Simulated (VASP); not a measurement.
# Magnetic order in a calculation of Sm₂SeO₂

Sm₂SeO₂ in the trigonal space group P3̄m1. Collinear spins, PBEsol+U in VASP. Arrows show the moments; their direction in space is only a way to draw them. Other atoms are drawn small. Thin lines mark a cell that repeats in the calculation.

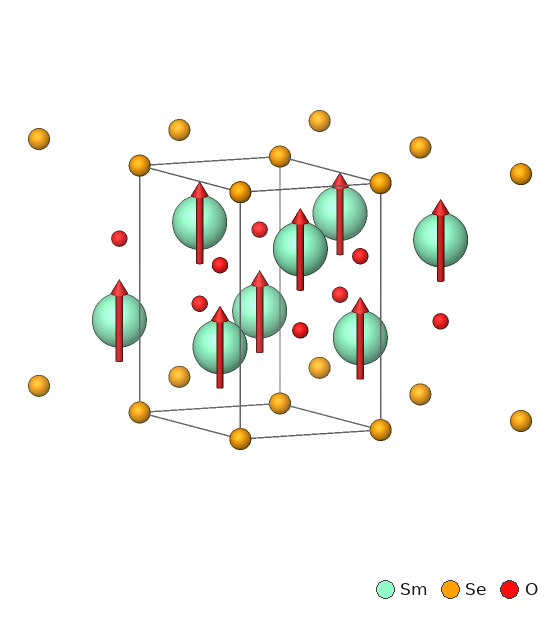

The Sm atoms carry 4.98 μB each, as VASP attributes them to the atoms. Weaker moments, up to 0.11 μB on Se, have no arrow. All Sm moments point the same way: the order is ferromagnetic. Whether this order is the lowest in energy takes runs of other orders to tell.

The run (VASP, SCF, PBEsol+U, spin-polarised, Sm2SeO2, 5 atoms, k-mesh 5×5×3, cutoff 480 eV) took 94 s on 2 MPI ranks of Intel Xeon 6975P-C (Granite Rapids), shared host.
